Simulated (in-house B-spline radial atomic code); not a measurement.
# Po³⁺: excited configurations

How much energy does it take to promote electrons of Po³⁺ to other shells? Each configuration is solved by itself and compared with the reference.

Program: in-house B-spline radial atomic code version 1. Level of theory: Dirac-Hartree-Fock, average of configuration, Fermi nucleus, basis-set limit. These are calculated values, not measurements, unless marked.

**1. What is computed**

| Item | Value |
| --- | --- |
| element | polonium (Z = 84) |
| charge | +3 |
| electrons | 81 |
| configuration | [Xe] 4f14 5d10 6s2 6p1 |
| Hamiltonian | Dirac-Coulomb |
| nucleus | Fermi, rms radius 5.563 fm |

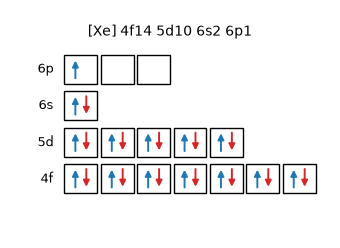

Occupation of the outer shells (arrows by Hund's rule).

The boxes draw the filling by Hund's rule, which heavy ions in jj coupling don't follow; these runs average over all states of the configuration.

Settings of the run:

```ini
Z = 84
electrons = 81.0
configuration = [Xe] 4f14 5d10 6s2 6p1
hamiltonian = dirac
method = hf
spin_polarised = False
nucleus = fermi
rms_radius = 5.5628
mass_number = 209
atomic_mass = 208.982430361
speed_of_light = 137.035999084
```

The reference is known from an earlier run: -22229.043279 hartree in all. Up to eight levels, counted from the top:

```
orbital  occupation  energy (eV)  <r> (bohr)
  5s1/2           2      -226.23      0.8179
  5p1/2           2      -175.81      0.8686
  5p3/2           4      -147.92      0.9505
  5d3/2           4      -73.736       1.135
  5d5/2           6      -70.067       1.172
  6s1/2           2      -47.362       1.965
  6p1/2    0.333333      -36.899       2.245
  6p3/2    0.666667      -33.363       2.451
```

**2. [Xe] 4f14 5d8 6s2 6p1 6f1 7d1**

The settings differ from step 1 so:

```diff
@@ -2,3 +2,3 @@
 electrons = 81.0
-configuration = [Xe] 4f14 5d10 6s2 6p1
+configuration = [Xe] 4f14 5d8 6s2 6p1 6f1 7d1
 hamiltonian = dirac
```

Results of the run (chosen fields of its result record, rounded):

```text
status: converged
iterations: 9
energy [hartree]: {"total": -22224.3859598, "kinetic": 26068.6597675, "nuclear": -56257.7315329, "coulomb": 8358.9971125, "exact_exchange": -394.311306881}
breit [hartree]: {"gaunt": 30.19777, "retardation": -3.2001, "frequency_dependence": -0.6363629}
qed [hartree]: {"self_energy": 23.1302, "uehling": -5.066142, "wichmann_kroll": 0.2408883}
total_with_corrections [hartree]: -22179.6851675
orbitals [hartree, bohr; first row names the columns]:
  - ["name", "occ", "eps", "<r>"]
  - ["1s1/2", 2.0, -3446.8764, 0.015539]
  - ["2s1/2", 2.0, -629.48466, 0.064645]
  - ["2p1/2", 2.0, -604.05993, 0.052985]
  - ["2p3/2", 4.0, -513.65805, 0.062115]
  - ["3s1/2", 2.0, -157.08012, 0.16786]
  - ["3p1/2", 2.0, -145.64162, 0.15869]
  - ["3p3/2", 4.0, -125.0806, 0.17521]
  - ["3d3/2", 4.0, -106.61421, 0.15223]
  - ["3d5/2", 6.0, -102.3106, 0.15722]
  - ["4s1/2", 2.0, -39.615976, 0.36965]
  - ["4p1/2", 2.0, -34.580916, 0.37056]
  - ["4p3/2", 4.0, -29.413072, 0.40371]
  - ["4d3/2", 4.0, -21.236422, 0.40699]
  - ["4d5/2", 6.0, -20.262139, 0.41776]
  - ["5s1/2", 2.0, -9.2326494, 0.81096]
  - ["5p1/2", 2.0, -7.3400463, 0.85855]
  - ["5p3/2", 4.0, -6.287859, 0.93631]
  - ["4f5/2", 6.0, -9.5760174, 0.42381]
  - ["4f7/2", 8.0, -9.3495262, 0.42961]
  - ["5d3/2", 3.2, -3.5514263, 1.0939]
  - ["5d5/2", 4.8, -3.408352, 1.1255]
  - ["6s1/2", 2.0, -2.313126, 1.8189]
  - ["6p1/2", 0.33333, -1.8683563, 2.0185]
  - ["6p3/2", 0.66667, -1.6899278, 2.1802]
  - ["6f5/2", 0.42857, -0.45049439, 5.2989]
  - ["6f7/2", 0.57143, -0.44921099, 5.3222]
  - ["7d3/2", 0.4, -0.47980248, 5.7822]
  - ["7d5/2", 0.6, -0.47332866, 5.865]
sum_r [bohr^k]: {"-1": 669.8059, "1": 49.52592, "2": 107.8881}
energy_minus_base [hartree]: 4.65731878
energy_minus_base_with_corrections [hartree]: 4.6592516
```

It took 1.7 s on 1 thread, shared host.

energy_minus_base is the energy less that of the reference run.

**3. Run with [Xe] 4f14 5d8 6s2 6p1 6g1 8s1**

The settings differ from step 2 so:

```diff
@@ -2,3 +2,3 @@
 electrons = 81.0
-configuration = [Xe] 4f14 5d8 6s2 6p1 6f1 7d1
+configuration = [Xe] 4f14 5d8 6s2 6p1 6g1 8s1
 hamiltonian = dirac
```

Results of the run:

```text
status: converged
iterations: 9
energy [hartree]: {"total": -22224.169797, "kinetic": 26068.5687758, "nuclear": -56247.6480984, "coulomb": 8349.18539555, "exact_exchange": -394.275869966}
breit [hartree]: {"gaunt": 30.19828, "retardation": -3.200153, "frequency_dependence": -0.6363617}
qed [hartree]: {"self_energy": 23.13074, "uehling": -5.066254, "wichmann_kroll": 0.2408935}
total_with_corrections [hartree]: -22179.4681207
orbitals [hartree, bohr; first row names the columns]:
  - ["name", "occ", "eps", "<r>"]
  - ["1s1/2", 2.0, -3446.9989, 0.015539]
  - ["2s1/2", 2.0, -629.60936, 0.064645]
  - ["2p1/2", 2.0, -604.18406, 0.052985]
  - ["2p3/2", 4.0, -513.78246, 0.062115]
  - ["3s1/2", 2.0, -157.20602, 0.16786]
  - ["3p1/2", 2.0, -145.76715, 0.15869]
  - ["3p3/2", 4.0, -125.20614, 0.17521]
  - ["3d3/2", 4.0, -106.73953, 0.15223]
  - ["3d5/2", 6.0, -102.43595, 0.15722]
  - ["4s1/2", 2.0, -39.7413, 0.36964]
  - ["4p1/2", 2.0, -34.705718, 0.37056]
  - ["4p3/2", 4.0, -29.537757, 0.40371]
  - ["4d3/2", 4.0, -21.360845, 0.40699]
  - ["4d5/2", 6.0, -20.386542, 0.41775]
  - ["5s1/2", 2.0, -9.3567069, 0.81069]
  - ["5p1/2", 2.0, -7.462435, 0.8583]
  - ["5p3/2", 4.0, -6.4095411, 0.93594]
  - ["4f5/2", 6.0, -9.700273, 0.4238]
  - ["4f7/2", 8.0, -9.4737671, 0.42959]
  - ["5d3/2", 3.2, -3.6699178, 1.0926]
  - ["5d5/2", 4.8, -3.5264816, 1.1241]
  - ["6s1/2", 2.0, -2.4227979, 1.8099]
  - ["6p1/2", 0.33333, -1.9722689, 2.0088]
  - ["6p3/2", 0.66667, -1.7910556, 2.169]
  - ["6g7/2", 0.44444, -0.24033576, 9.9411]
  - ["6g9/2", 0.55556, -0.24038486, 9.9377]
  - ["8s1/2", 1.0, -0.51687443, 6.2366]
sum_r [bohr^k]: {"-1": 669.6859, "1": 54.51508, "2": 192.1642}
energy_minus_base [hartree]: 4.87348154
energy_minus_base_with_corrections [hartree]: 4.87629843
```

Wall time 2 s (1 thread, shared host).

**4. Run with [Xe] 4f13 5d10 6s1 6p2 7s1**

The settings differ from step 3 so:

```diff
@@ -2,3 +2,3 @@
 electrons = 81.0
-configuration = [Xe] 4f14 5d8 6s2 6p1 6g1 8s1
+configuration = [Xe] 4f13 5d10 6s1 6p2 7s1
 hamiltonian = dirac
```

Results of the run:

```text
status: converged
iterations: 13
energy [hartree]: {"total": -22221.2729025, "kinetic": 26066.3910624, "nuclear": -56253.1218942, "coulomb": 8358.79227266, "exact_exchange": -393.334343369}
breit [hartree]: {"gaunt": 30.21091, "retardation": -3.202792, "frequency_dependence": -0.636815}
qed [hartree]: {"self_energy": 23.12972, "uehling": -5.065779, "wichmann_kroll": 0.2408729}
total_with_corrections [hartree]: -22176.5622389
orbitals [hartree, bohr; first row names the columns]:
  - ["name", "occ", "eps", "<r>"]
  - ["1s1/2", 2.0, -3446.9295, 0.015539]
  - ["2s1/2", 2.0, -629.59452, 0.064649]
  - ["2p1/2", 2.0, -604.15717, 0.052988]
  - ["2p3/2", 4.0, -513.76765, 0.06212]
  - ["3s1/2", 2.0, -157.28371, 0.16787]
  - ["3p1/2", 2.0, -145.84033, 0.15869]
  - ["3p3/2", 4.0, -125.28234, 0.1752]
  - ["3d3/2", 4.0, -106.80368, 0.15221]
  - ["3d5/2", 6.0, -102.50276, 0.1572]
  - ["4s1/2", 2.0, -39.689869, 0.36877]
  - ["4p1/2", 2.0, -34.650477, 0.36946]
  - ["4p3/2", 4.0, -29.443465, 0.40225]
  - ["4d3/2", 4.0, -21.249773, 0.40451]
  - ["4d5/2", 6.0, -20.264576, 0.41506]
  - ["5s1/2", 2.0, -8.9834506, 0.80768]
  - ["5p1/2", 2.0, -7.1040963, 0.85294]
  - ["5p3/2", 4.0, -6.0311097, 0.93008]
  - ["4f5/2", 5.5714, -9.6234111, 0.41866]
  - ["4f7/2", 7.4286, -9.3925526, 0.42419]
  - ["5d3/2", 4.0, -3.2164357, 1.0905]
  - ["5d5/2", 6.0, -3.0673021, 1.1235]
  - ["6s1/2", 1.0, -1.9958333, 1.778]
  - ["6p1/2", 0.66667, -1.5604567, 2.1053]
  - ["6p3/2", 1.3333, -1.4031788, 2.2989]
  - ["7s1/2", 1.0, -0.86674047, 4.0524]
sum_r [bohr^k]: {"-1": 669.751, "1": 44.54226, "2": 60.09263}
energy_minus_base [hartree]: 7.77037608
energy_minus_base_with_corrections [hartree]: 7.78218021
```

Wall time 1.9 s (1 thread, shared host).

**5. Run with [Xe] 4f13 5d9 5f1 6s2 6p1 7p1**

The settings differ from step 4 so:

```diff
@@ -2,3 +2,3 @@
 electrons = 81.0
-configuration = [Xe] 4f13 5d10 6s1 6p2 7s1
+configuration = [Xe] 4f13 5d9 5f1 6s2 6p1 7p1
 hamiltonian = dirac
```

Results of the run:

```text
status: converged
iterations: 12
energy [hartree]: {"total": -22219.4061798, "kinetic": 26065.1293814, "nuclear": -56231.5858988, "coulomb": 8339.66808679, "exact_exchange": -392.617749243}
breit [hartree]: {"gaunt": 30.20929, "retardation": -3.202396, "frequency_dependence": -0.6367519}
qed [hartree]: {"self_energy": 23.13314, "uehling": -5.066537, "wichmann_kroll": 0.2409073}
total_with_corrections [hartree]: -22174.6939736
orbitals [hartree, bohr; first row names the columns]:
  - ["name", "occ", "eps", "<r>"]
  - ["1s1/2", 2.0, -3447.2018, 0.015539]
  - ["2s1/2", 2.0, -629.86974, 0.064648]
  - ["2p1/2", 2.0, -604.43123, 0.052988]
  - ["2p3/2", 4.0, -514.0412, 0.062119]
  - ["3s1/2", 2.0, -157.54542, 0.16786]
  - ["3p1/2", 2.0, -146.10091, 0.15869]
  - ["3p3/2", 4.0, -125.54155, 0.17519]
  - ["3d3/2", 4.0, -107.0644, 0.15221]
  - ["3d5/2", 6.0, -102.76309, 0.1572]
  - ["4s1/2", 2.0, -39.943033, 0.36871]
  - ["4p1/2", 2.0, -34.899556, 0.36944]
  - ["4p3/2", 4.0, -29.692262, 0.40221]
  - ["4d3/2", 4.0, -21.495508, 0.40478]
  - ["4d5/2", 6.0, -20.510249, 0.41536]
  - ["5s1/2", 2.0, -9.1926504, 0.80357]
  - ["5p1/2", 2.0, -7.288474, 0.84946]
  - ["5p3/2", 4.0, -6.2041133, 0.92599]
  - ["4f5/2", 5.5714, -9.8711967, 0.41823]
  - ["4f7/2", 7.4286, -9.6403018, 0.42374]
  - ["5d3/2", 3.6, -3.3976545, 1.0789]
  - ["5d5/2", 5.4, -3.24671, 1.1109]
  - ["5f5/2", 0.42857, -0.80265797, 2.24]
  - ["5f7/2", 0.57143, -0.80092085, 2.2554]
  - ["6s1/2", 2.0, -2.1133892, 1.8267]
  - ["6p1/2", 0.33333, -1.6251472, 1.9593]
  - ["6p3/2", 0.66667, -1.4562553, 2.1224]
  - ["7p1/2", 0.33333, -0.72474072, 4.5468]
  - ["7p3/2", 0.66667, -0.68603624, 4.8251]
sum_r [bohr^k]: {"-1": 669.4947, "1": 45.69033, "2": 68.303}
energy_minus_base [hartree]: 9.6370988
energy_minus_base_with_corrections [hartree]: 9.6504455
```

Run time: 2.2 s. Hardware: 1 thread, shared host.

**6. Run with [Xe] 4f14 5d9 6s2 7s1 8s1**

The settings differ from step 5 so:

```diff
@@ -2,3 +2,3 @@
 electrons = 81.0
-configuration = [Xe] 4f13 5d9 5f1 6s2 6p1 7p1
+configuration = [Xe] 4f14 5d9 6s2 7s1 8s1
 hamiltonian = dirac
```

Results of the run:

```text
status: converged
iterations: 12
energy [hartree]: {"total": -22226.286051, "kinetic": 26070.3612107, "nuclear": -56284.7562736, "coulomb": 8383.4157803, "exact_exchange": -395.306768392}
breit [hartree]: {"gaunt": 30.1969, "retardation": -3.19996, "frequency_dependence": -0.6361365}
qed [hartree]: {"self_energy": 23.13015, "uehling": -5.0662, "wichmann_kroll": 0.2408903}
total_with_corrections [hartree]: -22181.5858788
orbitals [hartree, bohr; first row names the columns]:
  - ["name", "occ", "eps", "<r>"]
  - ["1s1/2", 2.0, -3446.5522, 0.015539]
  - ["2s1/2", 2.0, -629.15445, 0.064645]
  - ["2p1/2", 2.0, -603.72958, 0.052985]
  - ["2p3/2", 4.0, -513.32741, 0.062115]
  - ["3s1/2", 2.0, -156.75733, 0.16786]
  - ["3p1/2", 2.0, -145.31735, 0.15869]
  - ["3p3/2", 4.0, -124.75733, 0.17521]
  - ["3d3/2", 4.0, -106.29081, 0.15223]
  - ["3d5/2", 6.0, -101.98734, 0.15723]
  - ["4s1/2", 2.0, -39.300578, 0.36967]
  - ["4p1/2", 2.0, -34.265042, 0.3706]
  - ["4p3/2", 4.0, -29.097624, 0.40377]
  - ["4d3/2", 4.0, -20.924739, 0.40703]
  - ["4d5/2", 6.0, -19.950479, 0.41781]
  - ["5s1/2", 2.0, -8.9583624, 0.81416]
  - ["5p1/2", 2.0, -7.0821324, 0.86363]
  - ["5p3/2", 4.0, -6.0438484, 0.94309]
  - ["4f5/2", 6.0, -9.2631292, 0.42422]
  - ["4f7/2", 8.0, -9.0366891, 0.43003]
  - ["5d3/2", 3.6, -3.3087325, 1.1086]
  - ["5d5/2", 5.4, -3.1698458, 1.1423]
  - ["6s1/2", 2.0, -2.1531373, 1.8488]
  - ["7s1/2", 1.0, -0.83736126, 3.5387]
  - ["8s1/2", 1.0, -0.50445152, 6.9657]
sum_r [bohr^k]: {"-1": 670.1276, "1": 48.12663, "2": 100.2652}
energy_minus_base [hartree]: 2.75722762
energy_minus_base_with_corrections [hartree]: 2.75854025
```

It took 1.8 s on 1 thread, shared host.

**7. Energies above the reference**

| net move | configuration | energy above the reference (eV) | with Breit, QED, recoil (eV) | largest <r> (bohr) |
| --- | --- | --- | --- | --- |
| 5d, 6p → 7s, 8s | [Xe] 4f14 5d9 6s2 7s1 8s1 | 75.028 | 75.064 | 6.97 |
| 2×5d → 6f, 7d | [Xe] 4f14 5d8 6s2 6p1 6f1 7d1 | 126.73 | 126.78 | 5.87 |
| 2×5d → 6g, 8s | [Xe] 4f14 5d8 6s2 6p1 6g1 8s1 | 132.61 | 132.69 | 9.94 |
| 4f, 6s → 6p, 7s | [Xe] 4f13 5d10 6s1 6p2 7s1 | 211.44 | 211.76 | 4.05 |
| 4f, 5d → 5f, 7p | [Xe] 4f13 5d9 5f1 6s2 6p1 7p1 | 262.24 | 262.60 | 4.83 |

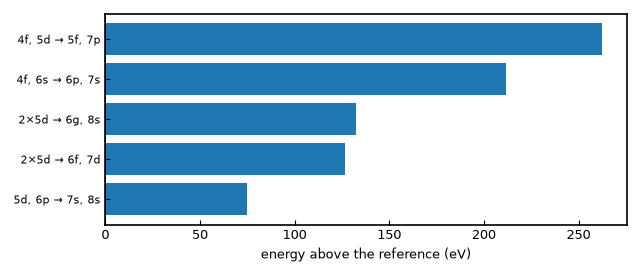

Energy of each configuration above the reference.

At the bottom stands 5d, 6p → 7s, 8s (75.028 eV), at the top 4f, 5d → 5f, 7p (262.24 eV). 5 of them lie more than 2 % above the ionisation threshold that Koopmans' theorem gives (33.363 eV), where such states can decay by emitting an electron. Two partly filled shells share a symmetry and can mix in the average, which may lower the energy, for: 5d, 6p → 7s, 8s; 2×5d → 6f, 7d; 4f, 6s → 6p, 7s; 4f, 5d → 5f, 7p. These are averages over configurations, without correlation, not spectroscopic levels.
